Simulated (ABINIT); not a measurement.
# Bands of LiH along high-symmetry lines

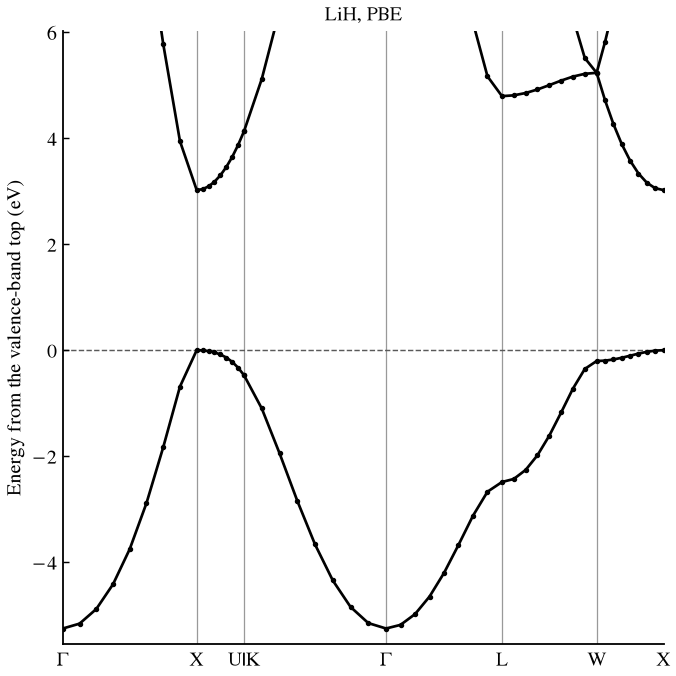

LiH (space group Fm3̄m, No. 225); a = 4.074 Å. The plot shows bands computed with PBE in ABINIT (a plane-wave cutoff of 898 eV). Dots are the computed points. Zero is the top of the valence band.

Both band edges lie at X on this path. The smallest gap on the path, 3.02 eV, is a vertical one to within 0.01 eV. The uppermost valence band stands alone and spans 5.3 eV. Gaps from PBE tend to fall short of measured ones, often by a third or more.

```
point  highest filled (eV)  lowest empty (eV)  difference (eV)
    Γ                −5.25              15.48            20.73
    X                 0.00               3.02             3.02
    U                −0.47               4.13             4.61
    K                −0.47               4.13             4.61
    L                −2.49               4.80             7.28
    W                −0.20               5.24             5.44
```

Some of these levels lie outside the frame of the plot.

Wall times in the study that this comes from, which may hold more runs than are used here (ABINIT, PBE, LiH, 2 atoms, cutoff 33 Ha), all on 8 MPI ranks of Intel Xeon Platinum 8488C (Sapphire Rapids), shared host:

| run | k-mesh | wall time |
| --- | --- | --- |
| SCF | 8×8×8 | 2 s |
| bands | – | 1.9 s |

Each time is that of one step. Some steps read the files of earlier runs, which need not all be listed here.
